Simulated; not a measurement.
## Run report: ZrS, geometry relaxation

System: ZrS (Fm-3m, 2 atoms in the cell).
Method: DFT PBE, scalar-relativistic, plane waves, PAW, no spin polarisation.

The structure derives from an entry of the Crystallography Open Database. It belongs to a series of runs on one base structure; here: cell and atoms relaxed tightly for response.

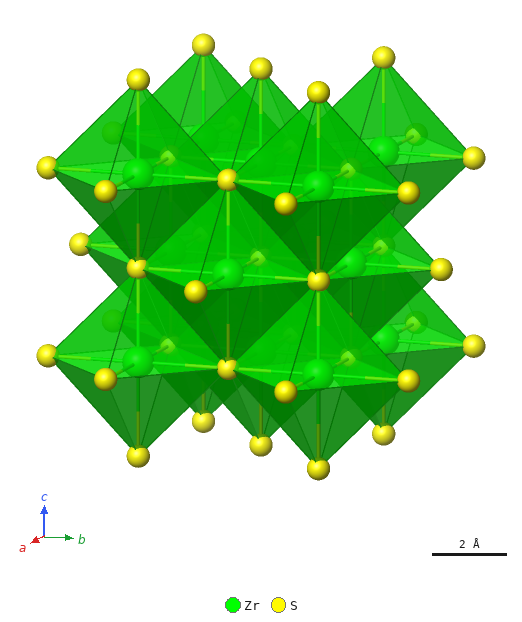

Fig. 1: The structure as given in the input (polyhedral view of the cell 4 times as large as that of the calculation, set on its symmetry axes, seen slightly off an axis; polyhedra are completed across the faces of the cell).

### Results in brief

- outcome: converged
- space group (tolerance 0.01 Å): Fm-3m (225)
- electrons treated: 18
- free energy: −5088.7340 eV
- Fermi energy: 14.775 eV
- gap on the k-point mesh: none (metallic)
- pressure: 0.00 GPa
- final volume: 35.80 Å³
- largest force (length of the vector) at the end: under 0.001 eV/Å
- final cell: a = 3.699 Å, b = 3.699 Å, c = 3.699 Å, α = 60.00°, β = 60.00°, γ = 60.00°
- hardware: 2 threads of Arm Neoverse V1, 24 GiB of memory available, shared host
- wall time: 8.5 s (CPU time 17 s)
- peak memory: 0.37 GiB

Results for this metal are sensitive to the k-point mesh.

### Input file
```yaml
crystal:
  lattice:
    - [0.0, 2.6142601011, 2.6142601011]
    - [2.6142601011, 0.0, 2.6142601011]
    - [2.6142601011, 2.6142601011, 0.0]
  atoms:
    - { symbol: Zr, position: [0.0, 0.0, 0.0] }
    - { symbol: S, position: [0.5, 0.5, 0.5] }
basis:
  ecutwfc: 420
kpoints:
  mp_grid: { grid: [16, 16, 16] }
hamiltonian:
  xc: pbe
scf:
  occupations: { method: fermi_dirac, width: 0.15 }
output:
  forces: true
  stress: true
  eigenvalues: true
relax:
  adjacent_minimum: "off"
  f_tol: 0.001
  max_steps: 60
  cell: { stress_tol: 0.01 }
```

Launch command:
```bash
dft run input.yaml --threads 2 --pin off --max-ram 7168MiB --backend cpu --events-out ev --progress --plain --runs-dir out
```

### What the program printed
```
band count auto-derived: 14 (N_el = 18.0; filled up to band 9; 13 by the electrons, moments and atoms)
Engine: dft, aarch64-unknown-linux-gnu
Pseudopotentials: kind: paw
Pseudopotential: Zr, paw, valence charge 12, recommended cutoff 420 eV (normal), Zr.paw
Pseudopotential: S, paw, valence charge 6, recommended cutoff 420 eV (normal), S.paw
Functional definition: PBE
  parameter kappa = 0.804
  parameter beta = 0.06672455060314922
  exchange = pbe_x(kappa = kappa, mu = beta*pi^2/3)
  correlation = pbe_c(beta = beta)
Crystal: 2 atoms, lattice volume = 35.734 Å³
Basis set: ecut = 420 eV, 725 PW (Γ), exchange–correlation on 50×50×50 points (8 copies of the dense FFT grid, shifted against one another)
Bands: 14, of which v1, the nominal top of the filled ones, is band 9 counted from 1 (8 counted from 0)
Symmetry: 48 space group operations
Space group: Fm-3m (ITA 225), of the structure as read, at distance tolerance 3.3e-5 Å
k-points: 145 of 4096
Non-local potential: Zr, projectors of the file, l = 0: 3, l = 1: 2, l = 2: 2, l = 3: 2
Non-local potential: S, projectors of the file, l = 0: 2, l = 1: 2, l = 2: 2
PAW form: soft (Blöchl's): semilocal exchange-correlation on the pseudo side does not see the compensation charge
PAW one-centre angular grid: Zr, 590 points (default); XC on 64 Gauss nodes
PAW one-centre angular grid: S, 110 points (default); XC on 64 Gauss nodes
Initial density: superposition of atomic densities (neutral atoms: chi_scale 0, normalization atom), corrected by the library's trained network
Initial wavefunctions: pseudopotential atomic-orbital guess
Functional: x = pbe(κ = 0.804, μ = 0.2195149727645171), c = pbe(β = 0.06672455060314922)
SCF iter   1: F=—  HF=-5088.736323 eV  |F-HF|=—  |Δ(HF+E_count)|=         —  Δρ=1.56e-3  dr2=5.96e-4  ethr=1.77e-3  ⟨swp⟩=5.1  Hψ=11066  notcnv=0
preconditioner: auto → Kerker (q_TF=auto, 2.434 Å⁻¹)  [metal: Δε(μ)=0.004 eV  Ē_g=9.360 eV  σ=0.150 eV  W_gap=0.01  n_scr=14 (ndim 8)  ℏωp=19.6 eV  f_vac=0.000  D(μ)=1.32/eV (n_scr^D=14)]
SCF iter   2: F=—  HF=-5088.733843 eV  |F-HF|=—  |Δ(HF+E_count)|=   2.48e-3  Δρ=8.87e-4  dr2=2.05e-4  ethr=3.31e-6  ⟨swp⟩=2.0  Hψ=4226  notcnv=0
SCF iter   3: F=—  HF=-5088.733955 eV  |F-HF|=—  |Δ(HF+E_count)|=   1.12e-4  Δρ=2.72e-4  dr2=2.02e-5  ethr=1.14e-6  ⟨swp⟩=2.8  Hψ=3336  notcnv=0
SCF iter   4: F=—  HF=-5088.733993 eV  |F-HF|=—  |Δ(HF+E_count)|=   3.83e-5  Δρ=6.09e-5  dr2=8.63e-7  ethr=1.12e-7  ⟨swp⟩=2.8  Hψ=3200  notcnv=0
iter 5 did not close the SCF: its close was put off for the readings that it lacked (scf_convergence_deferred on its scf_iter line)
SCF iter   5: F=-5088.733994 eV  HF=-5088.733994 eV  |F-HF|=9.84e-9  |Δ(HF+E_count)|=   4.70e-7  Δρ=1.05e-5  dr2=3.66e-8  ethr=4.80e-9  ⟨swp⟩=2.0  Hψ=3353  notcnv=0
SCF iter   6: F=-5088.733994 eV  HF=-5088.733994 eV  |F-HF|=1.17e-9  |Δ(HF+E_count)|=   1.33e-8  Δρ=2.49e-6  dr2=1.27e-9  ethr=2.03e-10  ⟨swp⟩=2.0  Hψ=6702  notcnv=0
SCF 1 converged in 6 iterations: F = -5088.733994 eV  dr2 = 1.27e-9
  greatest PAW one-centre occupation: 0.996 electrons in one spin orbital (limit 2), on the Zr atom at site 0 (counted from 0), in its partial waves of l = 0
relax step   1: F+E_penalty+E_count = -5088.73399384 eV  Δ(F+E_penalty+E_count) = +0.000e0 eV  max|allowed force component| = 2.077e-29 eV/Å  Δτ_max = 0.0000 Å  P = +0.239 GPa  Ω = 35.734 Å³  (6 SCF iters, dr2 threshold 1.00e-7 eV, accepted)
Crystal: 2 atoms, lattice volume = 35.833 Å³
Initial density: handed on by an earlier stage of this run
Initial wavefunctions: those handed on with the density
iter 1 solved again at ethr=6.48e-9 eV; its pass at ethr=3.10e-3 eV (dr2=1.17e-6 eV) is discarded
SCF iter   1: F=—  HF=-5088.733978 eV  |F-HF|=—  |Δ(HF+E_count)|=         —  Δρ=5.38e-5  dr2=8.73e-7  ethr=6.48e-9  ⟨swp⟩=2.0  Hψ=12404  notcnv=0
preconditioner: auto → Kerker (q_TF=auto, 2.433 Å⁻¹)  [metal: Δε(μ)=0.006 eV  Ē_g=9.334 eV  σ=0.150 eV  W_gap=0.01  n_scr=14 (ndim 8)  ℏωp=19.6 eV  f_vac=0.000  D(μ)=1.33/eV (n_scr^D=14)]
SCF iter   2: F=—  HF=-5088.734011 eV  |F-HF|=—  |Δ(HF+E_count)|=   3.27e-5  Δρ=3.45e-5  dr2=4.10e-7  ethr=4.85e-9  ⟨swp⟩=1.0  Hψ=2030  notcnv=0
SCF iter   3: F=-5088.734011 eV  HF=-5088.734011 eV  |F-HF|=1.65e-9  |Δ(HF+E_count)|=   4.68e-8  Δρ=5.88e-6  dr2=1.35e-8  ethr=7.96e-10  ⟨swp⟩=3.0  Hψ=7129  notcnv=0
SCF 2 converged in 3 iterations: F = -5088.734011 eV  dr2 = 1.35e-8
relax step   2: F+E_penalty+E_count = -5088.73401097 eV  Δ(F+E_penalty+E_count) = -1.714e-5 eV  max|allowed force component| = 2.761e-30 eV/Å  Δτ_max = 0.0000 Å  P = -0.129 GPa  Ω = 35.833 Å³  energy of the carried Pulay correction = -1.681e-5 eV  (3 SCF iters, dr2 threshold 1.43e-7 eV, accepted)
Crystal: 2 atoms, lattice volume = 35.798 Å³
iter 1 solved again at ethr=4.65e-10 eV; its pass at ethr=3.10e-3 eV (dr2=8.38e-8 eV) is discarded
SCF iter   1: F=—  HF=-5088.733998 eV  |F-HF|=—  |Δ(HF+E_count)|=         —  Δρ=1.70e-5  dr2=5.67e-8  ethr=4.65e-10  ⟨swp⟩=2.4  Hψ=12907  notcnv=0
preconditioner: auto → Kerker (q_TF=auto, 2.433 Å⁻¹)  [metal: Δε(μ)=0.006 eV  Ē_g=9.340 eV  σ=0.150 eV  W_gap=0.01  n_scr=14 (ndim 8)  ℏωp=19.6 eV  f_vac=0.000  D(μ)=1.32/eV (n_scr^D=14)]
SCF iter   2: F=-5088.734031 eV  HF=-5088.734031 eV  |F-HF|=1.03e-8  |Δ(HF+E_count)|=   3.27e-5  Δρ=9.99e-6  dr2=2.40e-8  ethr=2.33e-10  ⟨swp⟩=2.6  Hψ=6711  notcnv=0
SCF 3 converged in 2 iterations: F = -5088.734031 eV  dr2 = 2.40e-8
relax step   3: F+E_penalty+E_count = -5088.73403109 eV  Δ(F+E_penalty+E_count) = -2.012e-5 eV  max|allowed force component| = 1.578e-30 eV/Å  Δτ_max = 0.0000 Å  P = -0.000 GPa  Ω = 35.798 Å³  energy of the carried Pulay correction = -1.091e-5 eV  (2 SCF iters, dr2 threshold 4.19e-8 eV, accepted)
Initial wavefunctions: pseudopotential atomic-orbital guess (no wavefunctions were taken with the density)
iter 1 solved again at ethr=3.19e-7 eV; its pass at ethr=3.10e-3 eV (dr2=5.75e-5 eV) is discarded
SCF iter   1: F=—  HF=-5088.734009 eV  |F-HF|=—  |Δ(HF+E_count)|=         —  Δρ=1.04e-5  dr2=2.55e-8  ethr=3.19e-7  ⟨swp⟩=2.8  Hψ=16046  notcnv=0
eigensolver tolerance schedule: the retry pair's looser diagonalisation over-reported the residual by 2249.62 of it (diagonalisation noise at 0.30 of the residual, at the tolerance the schedule requests for it); recorded, not acted on — ethr = c·dr2/N_el stays at c = 1.0e-1
SCF iter   2: F=—  HF=-5088.734042 eV  |F-HF|=—  |Δ(HF+E_count)|=   3.33e-5  Δρ=6.34e-6  dr2=1.05e-8  ethr=1.42e-10  ⟨swp⟩=2.1  Hψ=3453  notcnv=0
SCF iter   3: F=—  HF=-5088.734042 eV  |F-HF|=—  |Δ(HF+E_count)|=   2.02e-9  Δρ=1.30e-6  dr2=8.50e-10  ethr=5.86e-11  ⟨swp⟩=1.3  Hψ=2209  notcnv=0
SCF iter   4: F=—  HF=-5088.734042 eV  |F-HF|=—  |Δ(HF+E_count)|=  1.14e-10  Δρ=5.37e-7  dr2=1.27e-10  ethr=4.72e-12  ⟨swp⟩=2.1  Hψ=2866  notcnv=0
SCF iter   5: F=—  HF=-5088.734042 eV  |F-HF|=—  |Δ(HF+E_count)|=  7.28e-12  Δρ=9.14e-8  dr2=1.79e-12  ethr=7.03e-13 (applied; sched 1.00e-12)  ⟨swp⟩=2.5  Hψ=3235  notcnv=0
SCF iter   6: F=-5088.734042 eV  HF=-5088.734042 eV  |F-HF|=0.00e0  |Δ(HF+E_count)|=  1.82e-12  Δρ=2.67e-8  dr2=2.39e-13  ethr=1.00e-12  ⟨swp⟩=4.1  Hψ=6776  notcnv=0
SCF 4 converged in 6 iterations: F = -5088.734042 eV  dr2 = 2.39e-13
relax step   4: F+E_penalty+E_count = -5088.73404211 eV  Δ(F+E_penalty+E_count) = -1.102e-5 eV  max|allowed force component| = 2.449e-30 eV/Å  Δτ_max = 0.0000 Å  P = -0.000 GPa  Ω = 35.798 Å³  stress off target by 2.92e-4 GPa  SCF on the basis re-selected at this cell (its energy is not comparable with the rows above)  (6 SCF iters)
```

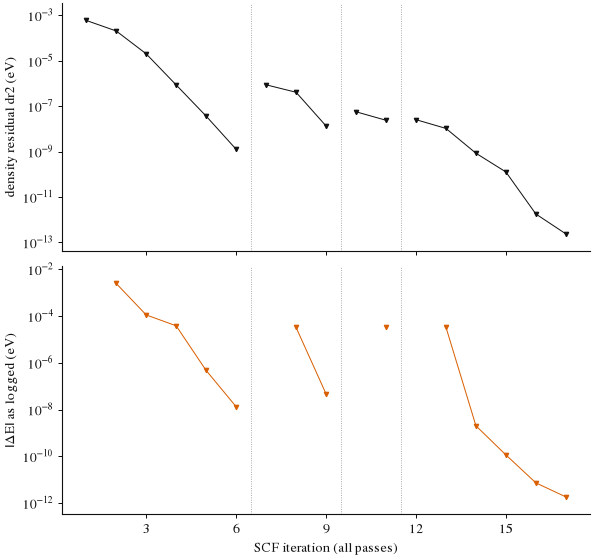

Fig. 2: Convergence of the self-consistent field: density residual dr2 and size of the energy change against the SCF iteration. The dotted lines part the SCF passes of the relaxation: geometry steps, rejected trials and re-solves on a re-selected basis. The passes take 6, 3, 2 and 6 iterations.

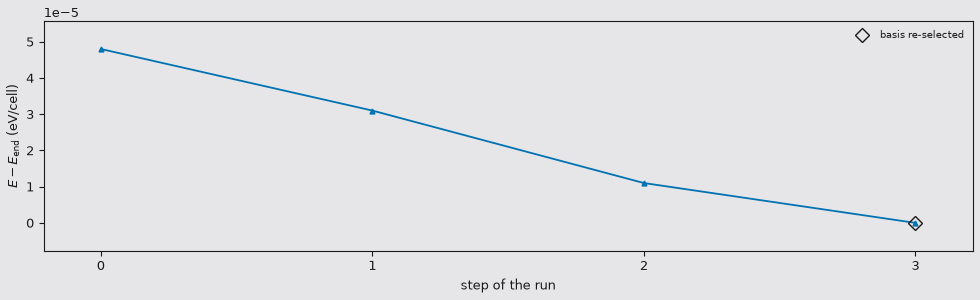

Fig. 3: Progress of the relaxation, step by step (the first geometry is step 0 here and step 1 in the log). After 2 geometry steps the energy has fallen by next to nothing (0.0 meV per cell of the calculation). All forces vanish by symmetry, so only the cell relaxes. Pressure: 0.24 GPa at the start and 0.00 GPa at the end. No atom moves by more than 0.005 Å relative to the cell. A last SCF at the same geometry on a re-selected plane-wave basis shifts the energy by next to nothing (0.0 meV per cell of the calculation).

```
basis re-selected at this cell: Δ(F+E_penalty+E_count) = -1.102e-5 eV, ΔP = +0.000 GPa vs the last step (what re-selecting the basis moved, of the pressure what is left beyond the Pulay correction that the steps carried, after the strain that the cell walked since its last selection, with what the two solves' SCF thresholds leave and, on support functions, any second-order correction that the steps lacked; it is no measure of the basis error at this ecutwfc). This SCF's stress stands 2.92e-4 GPa from its target on what of the cell is left free (relax.cell.stress_tol is 1.00e-2 GPa) and its largest allowed force component is 2.45e-30 eV/Å (relax.f_tol is 1.00e-3 eV/Å): within both
SCF converged after 6 iterations
Free energy (F): -5088.734042 eV
Harris-Foulkes:  -5088.734042 eV  (|F-HF|=0.00e0)
Internal energy: -5088.635092 eV  (E = F + TS)
E sigma→0 (E₀):  -5088.684567 eV
Entropy (-TS):   -0.098950 eV (-49.475 meV/atom)
Fermi energy:    14.775039 eV
--- Per-component energies (eV) ---
  E_band       = -69.493057
  E_kinetic    = 444.997373
  E_local      = -693.052052  (includes V_loc(G=0)·N_el)
  E_nonlocal   = 107.771358
  E_hartree    = 218.872054
  E_xc         = -261.096457
  E_vxc        = -281.661901  (∫ρ·V_xc dr)
  E_paw        = -3554.429421  (= ΣΔE_a)
  E_vpaw       = -85.291972  (= ΣTr[D̂ρ^β])
  E_aug_tail   = 0.000027  (compensation charges beyond the density's cutoff)
  E_ewald      = -1351.697975
  E_smearing   = -0.098950  (= −TS)
  E_closure    = 0.000000  (closes the sum)
  Σ components = -5088.734042   (vs F -5088.734042, Δ=0.00e0)
--- Forces (eV/Å), atoms counted from 1 ---
  atom   1  Zr    -0.00000000     0.00000000     0.00000000
  atom   2  S      0.00000000    -0.00000000     0.00000000
  max |Σ_I F_I| component: 4.31e-30 eV/Å
--- Stress (GPa, compression-positive) ---
       -0.000292       0.000000      -0.000000
        0.000000      -0.000292       0.000000
       -0.000000       0.000000      -0.000292
  P = ⅓ Tr σ = -0.0003 GPa (-0.003 kbar)
--- Band table (eV; the first three rows and the last of 145) ---
  k-point 0: bands = ["-35.1919", "-13.1606", "-13.1606", "-13.1606", "-1.1293", "11.2284", "11.2284", "11.2284", "13.4167", "13.4167", "13.4167", "14.0974", "14.0974", "16.7278"]
  k-point 1: bands = ["-35.1908", "-13.1749", "-13.1618", "-13.1618", "-1.0787", "10.9138", "11.0202", "11.0202", "13.5105", "13.5105", "13.5427", "14.3665", "14.3665", "16.9599"]
  k-point 2: bands = ["-35.1879", "-13.2154", "-13.1652", "-13.1652", "-0.9318", "10.2022", "10.5669", "10.5669", "13.7399", "13.7399", "13.7724", "15.0497", "15.0497", "17.5724"]
  k-point 144: bands = ["-35.1560", "-13.3566", "-13.3566", "-13.2891", "0.0314", "8.6233", "8.8338", "8.8338", "14.8129", "14.8129", "16.5889", "17.1704", "17.1851", "22.5020"]
--- Relaxed structure (3 steps of the walk, 3 accepted, 1 SCFs on fresh bases) ---
  F+E_penalty+E_count = -5088.73404211 eV   max|allowed force component| = 2.449e-30 eV/Å   (the final SCF, on the basis selected at the relaxed cell)
  cell:  # Å, volume = 35.7983 Å³
    - [6.815060093997852e-34, 2.6158366475626678, 2.6158366475626678]
    - [2.6158366475626678, 6.369215041119487e-34, 2.6158366475626678]
    - [2.6158366475626678, 2.6158366475626678, 4.012605475905277e-34]
  atoms:
    - { symbol: Zr, position: [-9.515730705040319e-35, 7.673976375032332e-35, 1.5347952750056675e-35] }
    - { symbol: S, position: [0.5, 0.5, 0.5] }
```

### Trajectory as extended XYZ (Å, eV, eV/Å), 4 frames, from step=1 to step=4
```
2
Lattice="0.0000 2.6143 2.6143 2.6143 0.0000 2.6143 2.6143 2.6143 0.0000" Properties=species:S:1:pos:R:3:forces:R:3 step=1 energy=-5088.73399 pressure_GPa=0.24
Zr    0.0000    0.0000    0.0000    0.0000   0.0000   0.0000
S     2.6143    2.6143    2.6143    0.0000   0.0000   0.0000
2
Lattice="0.0000 2.6167 2.6167 2.6167 0.0000 2.6167 2.6167 2.6167 0.0000" Properties=species:S:1:pos:R:3:forces:R:3 step=2 energy=-5088.73401 pressure_GPa=-0.13
Zr    0.0000    0.0000    0.0000    0.0000   0.0000   0.0000
S     2.6167    2.6167    2.6167    0.0000   0.0000   0.0000
2
Lattice="0.0000 2.6158 2.6158 2.6158 0.0000 2.6158 2.6158 2.6158 0.0000" Properties=species:S:1:pos:R:3:forces:R:3 step=3 energy=-5088.73403 pressure_GPa=-0.00
Zr    0.0000    0.0000    0.0000    0.0000   0.0000   0.0000
S     2.6158    2.6158    2.6158    0.0000   0.0000   0.0000
2
Lattice="0.0000 2.6158 2.6158 2.6158 0.0000 2.6158 2.6158 2.6158 0.0000" Properties=species:S:1:pos:R:3:forces:R:3 step=4 energy=-5088.73404 pressure_GPa=-0.00
Zr    0.0000    0.0000    0.0000    0.0000   0.0000   0.0000
S     2.6158    2.6158    2.6158    0.0000   0.0000   0.0000
```

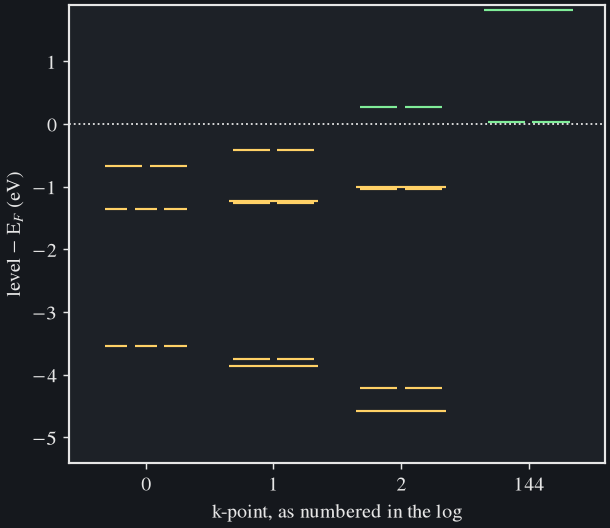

Fig. 4: Kohn–Sham levels near the Fermi level (dotted) at the few k-points that the log prints; levels within 0.02 eV of each other stand side by side. The system is metallic on the full mesh.
